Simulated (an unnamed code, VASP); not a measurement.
# Cross-check of TiClO between VASP and the unnamed code

Wanted: the spread between two codes on one cell, functional and k mesh.

Calculated with the unnamed code; plane waves, with VASP 6.6.1 beside it; zone-centre phonons at PBEsol.

### 1. Starting point

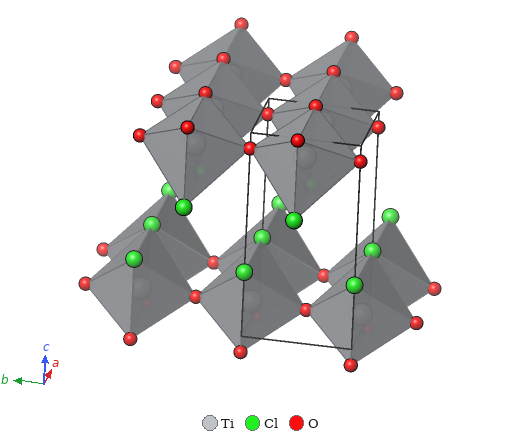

The starting structure, seen from a free direction (titanium light grey, chlorine green, oxygen red). 2×2×1 cells are drawn. Some periodic images of atoms are drawn too.

Structure file:

```xyz
6
Lattice="3.2122 0.0000 0.0000 0.0000 3.9738 0.0000 0.0000 0.0000 7.8193" Properties=species:S:1:pos:R:3 pbc="T T T"
Ti    1.6061    0.0000    0.6864
Ti    0.0000    1.9869    7.1329
Cl    0.0000    0.0000    2.4622
Cl    1.6061    1.9869    5.3571
O     1.6061    1.9869    0.6072
O     0.0000    0.0000    7.2120
```

### 2. VASP: zone-centre phonons, PBEsol

Second derivatives magnify differences that forces hide, and they need a tight electronic threshold.

Lines of VASP's logs that name or quote its potential files are left out.

Input file INCAR:

```
SYSTEM = TiClO
PREC = Accurate
ENCUT = 520
EDIFF = 1E-08
NELM = 100
ISMEAR = 1
SIGMA = 0.15
LREAL = .FALSE.
ALGO = Normal
GGA = PS
NBANDS = 31
LORBIT = 11
LWAVE = .FALSE.
LCHARG = .FALSE.
KPAR = 4
IBRION = 8
ISIF = 2
```

Input file POSCAR:

```
TiClO
1.0
    3.2122206578      0.0000000000      0.0000000000
    0.0000000000      3.9737574534      0.0000000000
    0.0000000000      0.0000000000      7.8192747023
Ti Cl O
2 2 2
Direct
    0.5000000000      0.0000000000      0.0877839639
    0.0000000000      0.5000000000      0.9122160361
    0.0000000000      0.0000000000      0.3148825078
    0.5000000000      0.5000000000      0.6851174922
    0.5000000000      0.5000000000      0.0776594953
    0.0000000000      0.0000000000      0.9223405047
```

Input file KPOINTS:

```
Automatic mesh
0
Gamma
10 10 6
0 0 0
```

The projector-augmented-wave data sets are Ti_sv, Cl and O (PBE family, release 64).

The run is started by

```bash
$ mpirun -np 4 vasp_std
```

Numbers of over 12 decimals in the logs are rounded to 6 here.

Output:

```text
[banner, memory and clock lines left out]
running    4 mpi-ranks, on    1 nodes
 distrk:  each k-point on    1 cores,    4 groups
 distr:  one band on    1 cores,    1 groups

 POSCAR found type information on POSCAR TiClO
 POSCAR found :  3 types and       6 ions
|                                                                             |
|               ----> ADVICE to this user running VASP <----                  |
|                                                                             |
|     You enforced a specific xc type in the INCAR file but a different       |
|     [... a line on the potential file left out ...]
|     I HOPE YOU KNOW WHAT YOU ARE DOING!                                     |
|                                                                             |

 LDA part: xc-table for (Slater+PW92), standard interpolation
 POSCAR, INCAR and KPOINTS ok, starting setup
 FFT: planning ... GRIDC
 FFT: planning ... GRID_SOFT
 FFT: planning ... GRID
 WAVECAR not read
 entering main loop
       N       E                     dE             d eps       ncg     rms          rms(c)
DAV:   1     0.648114218929E+03    0.64811E+03   -0.25133E+04  8928   0.173E+03
DAV:   2     0.471917678103E+02   -0.60092E+03   -0.58005E+03  9627   0.509E+02
DAV:   3    -0.469079650829E+02   -0.94100E+02   -0.92402E+02 14161   0.182E+02
DAV:   4    -0.534397994366E+02   -0.65318E+01   -0.64820E+01 13559   0.450E+01
DAV:   5    -0.538382943028E+02   -0.39849E+00   -0.39828E+00 12589   0.887E+00    0.240E+01
DAV:   6    -0.456807277474E+02    0.81576E+01   -0.51924E+01 12049   0.627E+01    0.916E+00
DAV:   7    -0.454828084844E+02    0.19792E+00   -0.68996E+00 12469   0.194E+01    0.640E+00
DAV:   8    -0.454432099402E+02    0.39599E-01   -0.12033E+00 11714   0.943E+00    0.162E+00
DAV:   9    -0.454104316305E+02    0.32778E-01   -0.20795E-01 12756   0.432E+00    0.893E-01
DAV:  10    -0.454123172803E+02   -0.18856E-02   -0.16897E-02 12177   0.102E+00    0.268E-01
DAV:  11    -0.454126401076E+02   -0.32283E-03   -0.18338E-03 12610   0.311E-01    0.816E-02
DAV:  12    -0.454127891392E+02   -0.14903E-03   -0.59769E-04 11643   0.187E-01    0.349E-02
DAV:  13    -0.454127956892E+02   -0.65500E-05   -0.10614E-04 12179   0.888E-02    0.318E-02
DAV:  14    -0.454128049816E+02   -0.92924E-05   -0.20511E-05 11614   0.313E-02    0.114E-02
DAV:  15    -0.454128075436E+02   -0.25620E-05   -0.83024E-06 12027   0.228E-02    0.341E-03
DAV:  16    -0.454128082827E+02   -0.73906E-06   -0.13555E-06 11057   0.730E-03    0.146E-03
DAV:  17    -0.454128083260E+02   -0.43327E-07   -0.10048E-07 10913   0.243E-03    0.497E-04
DAV:  18    -0.454128082913E+02    0.34665E-07   -0.38659E-08  9480   0.146E-03    0.406E-04
DAV:  19    -0.454128082961E+02   -0.47348E-08   -0.29385E-09  6844   0.497E-04
   1 F= -.45412808E+02 E0= -.45413419E+02  d E =0.183235E-02
 Linear response reoptimize wavefunctions to high precision
DAV:   1    -0.454128083002E+02   -0.41018E-08   -0.12329E-09  6613   0.279E-04
DAV:   2    -0.454128083002E+02   -0.20918E-10   -0.30535E-10  6739   0.146E-04
 Linear response DOF=           9
 Linear response progress:
  Degree of freedom:   1/  9
       N       E                     dE             d eps       ncg     rms          rms(c)
RMM:   1    -0.750718127208E+00   -0.75072E+00    0.28495E-01 11995   0.991E+01
RMM:   2    -0.721435270942E+00    0.29283E-01   -0.22115E-01 21678   0.329E+00    0.207E-01
RMM:   3    -0.718009863618E+00    0.34254E-02   -0.28237E-02 26632   0.889E-01    0.992E-02
RMM:   4    -0.718214694169E+00   -0.20483E-03   -0.16085E-02 29179   0.431E-01    0.288E-02
RMM:   5    -0.719008992174E+00   -0.79430E-03   -0.22345E-03 29800   0.171E-01    0.203E-02
RMM:   6    -0.719429106595E+00   -0.42011E-03   -0.56782E-04 29431   0.828E-02    0.204E-02
RMM:   7    -0.719788264200E+00   -0.35916E-03   -0.16687E-04 27135   0.495E-02    0.585E-03
RMM:   8    -0.720014136587E+00   -0.22587E-03   -0.64195E-05 29965   0.303E-02    0.163E-03
RMM:   9    -0.719971963136E+00    0.42173E-04   -0.25587E-05 30596   0.169E-02    0.686E-04
RMM:  10    -0.719988373158E+00   -0.16410E-04   -0.14366E-05 30531   0.107E-02    0.420E-04
RMM:  11    -0.720001003839E+00   -0.12631E-04   -0.95261E-06 30729   0.688E-03    0.190E-04
RMM:  12    -0.719996360864E+00    0.46430E-05   -0.60457E-06 30387   0.483E-03    0.150E-04
RMM:  13    -0.719997848373E+00   -0.14875E-05   -0.47419E-06 30323   0.357E-03    0.136E-04
RMM:  14    -0.719998899540E+00   -0.10512E-05   -0.40228E-06 30465   0.280E-03    0.134E-04
RMM:  15    -0.719998127499E+00    0.77204E-06   -0.26952E-06 29870   0.232E-03    0.244E-04
RMM:  16    -0.720001862629E+00   -0.37351E-05   -0.17523E-06 27145   0.205E-03    0.241E-05
RMM:  17    -0.720001604179E+00    0.25845E-06   -0.16426E-06 30341   0.173E-03    0.628E-05
[...]
RMM:   4    -0.196597656392E+00   -0.18572E-03   -0.17840E-04 26756   0.404E-02    0.166E-02
RMM:   5    -0.196768313693E+00   -0.17066E-03   -0.52887E-05 25038   0.268E-02    0.114E-02
RMM:   6    -0.196768025446E+00    0.28825E-06   -0.11480E-05 25213   0.145E-02    0.512E-03
RMM:   7    -0.196757141096E+00    0.10884E-04   -0.26644E-06 28831   0.641E-03    0.356E-03
RMM:   8    -0.196742758473E+00    0.14383E-04    0.21892E-05 27194   0.377E-03    0.667E-04
[...]
RMM:  14    -0.222589791730E+00   -0.17765E-06   -0.46623E-07 22750   0.914E-04    0.587E-05
RMM:  15    -0.222589895705E+00   -0.10397E-06   -0.18380E-06 22342   0.723E-04    0.645E-05
RMM:  16    -0.222590051391E+00   -0.15569E-06    0.31718E-06 21822   0.636E-04    0.212E-05
RMM:  17    -0.222590064030E+00   -0.12639E-07   -0.11156E-06 22407   0.568E-04    0.147E-05
RMM:  18    -0.222590032024E+00    0.32006E-07    0.17737E-06 22189   0.535E-04    0.518E-06
RMM:  19    -0.222590061419E+00   -0.29395E-07   -0.35062E-07 22775   0.511E-04    0.883E-06
RMM:  20    -0.222590052128E+00    0.92907E-08    0.24817E-06 22145   0.499E-04    0.956E-06
RMM:  21    -0.222590071816E+00   -0.19688E-07    0.70453E-08 21912   0.493E-04    0.264E-05
RMM:  22    -0.222590023346E+00    0.48470E-07    0.30173E-06 21905   0.488E-04    0.246E-05
RMM:  23    -0.222590087433E+00   -0.64086E-07    0.25261E-07 22302   0.485E-04    0.208E-05
RMM:  24    -0.222590043643E+00    0.43789E-07    0.28278E-06 21920   0.481E-04    0.229E-05
 first order change of Fermi-energy  -0.61714E+00
 force on displaced ion       3 direction 3 :   0.000   0.000 -10.690
 Linear response progress:
  Degree of freedom:   7/  9
       N       E                     dE             d eps       ncg     rms          rms(c)
RMM:   1    -0.371261329157E+00   -0.37126E+00    0.21162E-01 27312   0.292E+00
RMM:   2    -0.356355817821E+00    0.14906E-01   -0.20161E-02 22668   0.733E-01    0.152E-01
RMM:   3    -0.358489325032E+00   -0.21335E-02   -0.59998E-03 26796   0.273E-01    0.822E-02
RMM:   4    -0.359904287118E+00   -0.14150E-02   -0.15051E-03 27152   0.144E-01    0.297E-02
RMM:   5    -0.360300248030E+00   -0.39596E-03   -0.36515E-04 29113   0.642E-02    0.878E-03
RMM:   6    -0.360297348495E+00    0.28995E-05   -0.69546E-05 28940   0.291E-02    0.921E-03
RMM:   7    -0.360277325541E+00    0.20023E-04   -0.17111E-05 27748   0.158E-02    0.247E-03
RMM:   8    -0.360266826401E+00    0.10499E-04   -0.53556E-06 30538   0.846E-03    0.111E-03
RMM:   9    -0.360264431226E+00    0.23952E-05   -0.14418E-06 30095   0.456E-03    0.387E-04
RMM:  10    -0.360267014726E+00   -0.25835E-05   -0.84219E-07 30434   0.268E-03    0.243E-04
RMM:  11    -0.360267020330E+00   -0.56048E-08   -0.63638E-07 30295   0.163E-03    0.803E-05
RMM:  12    -0.360266780673E+00    0.23966E-06   -0.12813E-07 30355   0.104E-03    0.482E-05
RMM:  13    -0.360266760246E+00    0.20426E-07   -0.20677E-07 30206   0.717E-04    0.271E-05
RMM:  14    -0.360266767410E+00   -0.71635E-08   -0.56291E-08 30422   0.530E-04    0.127E-05
 first order change of Fermi-energy  -0.86597E-03
 force on displaced ion       5 direction 1 : -10.159   0.000  -0.046
 Linear response progress:
  Degree of freedom:   8/  9
       N       E                     dE             d eps       ncg     rms          rms(c)
RMM:   1    -0.381865827622E+00   -0.38187E+00    0.22841E-01 26787   0.310E+00
RMM:   2    -0.366544518894E+00    0.15321E-01   -0.32608E-02 23836   0.830E-01    0.151E-01
RMM:   3    -0.369557581450E+00   -0.30131E-02   -0.99379E-03 26198   0.315E-01    0.880E-02
RMM:   4    -0.371147703167E+00   -0.15901E-02   -0.26356E-03 27221   0.172E-01    0.376E-02
RMM:   5    -0.371623574549E+00   -0.47587E-03   -0.44601E-04 26033   0.960E-02    0.569E-02
RMM:   6    -0.371739533387E+00   -0.11596E-03   -0.12577E-04 24678   0.633E-02    0.870E-03
RMM:   7    -0.371723561561E+00    0.15972E-04   -0.79018E-05 30526   0.333E-02    0.255E-03
RMM:   8    -0.371729331986E+00   -0.57704E-05   -0.23586E-05 30817   0.169E-02    0.161E-03
RMM:   9    -0.371729401597E+00   -0.69612E-07   -0.87907E-06 30636   0.869E-03    0.109E-03
RMM:  10    -0.371728821698E+00    0.57990E-06   -0.56117E-06 30290   0.531E-03    0.468E-04
RMM:  11    -0.371727346230E+00    0.14755E-05   -0.29534E-06 30814   0.320E-03    0.121E-04
RMM:  12    -0.371728023429E+00   -0.67720E-06   -0.19277E-06 30774   0.200E-03    0.115E-04
RMM:  13    -0.371728003720E+00    0.19708E-07   -0.10056E-06 30772   0.132E-03    0.834E-05
RMM:  14    -0.371728054433E+00   -0.50713E-07   -0.79234E-07 30844   0.913E-04    0.948E-05
RMM:  15    -0.371728067882E+00   -0.13448E-07   -0.43647E-07 30299   0.658E-04    0.141E-04
RMM:  16    -0.371727926742E+00    0.14114E-06   -0.41858E-07 29049   0.526E-04    0.117E-04
RMM:  17    -0.371727890633E+00    0.36109E-07   -0.14123E-07 29858   0.420E-04    0.870E-05
RMM:  18    -0.371727903922E+00   -0.13289E-07   -0.16173E-07 30023   0.356E-04    0.712E-05
RMM:  19    -0.371727907778E+00   -0.38566E-08   -0.66072E-08 30011   0.311E-04    0.573E-05
 first order change of Fermi-energy  -0.27400E-02
 force on displaced ion       5 direction 2 :   0.000 -14.958   0.011
 Linear response progress:
  Degree of freedom:   9/  9
       N       E                     dE             d eps       ncg     rms          rms(c)
RMM:   1    -0.391612952357E+00   -0.39161E+00    0.19298E-01 20300   0.287E+00
RMM:   2    -0.374333947955E+00    0.17279E-01   -0.17490E-02 16877   0.700E-01    0.222E-01
RMM:   3    -0.376063946941E+00   -0.17300E-02   -0.54156E-03 17795   0.318E-01    0.126E-01
RMM:   4    -0.376711158312E+00   -0.64721E-03   -0.13352E-03 16984   0.216E-01    0.176E-01
RMM:   5    -0.377096230854E+00   -0.38507E-03   -0.83170E-04 16692   0.172E-01    0.498E-02
RMM:   6    -0.377451115579E+00   -0.35488E-03   -0.41440E-04 21578   0.833E-02    0.209E-02
RMM:   7    -0.377459209681E+00   -0.80941E-05   -0.13137E-04 22003   0.417E-02    0.120E-02
RMM:   8    -0.377471375023E+00   -0.12165E-04   -0.39708E-05 22674   0.221E-02    0.813E-03
RMM:   9    -0.377460625132E+00    0.10750E-04   -0.88509E-06 20670   0.137E-02    0.336E-03
RMM:  10    -0.377458525310E+00    0.20998E-05   -0.89107E-06 22808   0.771E-03    0.109E-03
RMM:  11    -0.377461375394E+00   -0.28501E-05   -0.55312E-06 23053   0.431E-03    0.512E-04
RMM:  12    -0.377462389163E+00   -0.10138E-05   -0.36391E-06 22713   0.263E-03    0.211E-04
RMM:  13    -0.377462886885E+00   -0.49772E-06   -0.30263E-06 22807   0.161E-03    0.192E-04
RMM:  14    -0.377462749534E+00    0.13735E-06   -0.11723E-06 21967   0.112E-03    0.107E-04
RMM:  15    -0.377462597674E+00    0.15186E-06   -0.15292E-06 22043   0.848E-04    0.112E-04
RMM:  16    -0.377462899370E+00   -0.30170E-06   -0.90696E-07 21473   0.671E-04    0.106E-04
RMM:  17    -0.377462886887E+00    0.12483E-07   -0.74960E-07 22831   0.505E-04    0.105E-04
 first order change of Fermi-energy  -0.11639E+01
 force on displaced ion       5 direction 3 :   0.000   0.000 -10.760
 Linear response finished
```

[end of part 1 of 2]

[Lines on the potential files, build, host, timing and source positions are cut from VASP's logs without a mark.]

[Logs are printed without paths, hosts, clocks, repeated set-up lines and the standing remarks that a program may print on its own settings, such as how far it seeks lower states.]

[Hosts, paths, dates, database ids (printed as entryN), source tags and the programs' standing remarks are cut or masked in the printed files.]
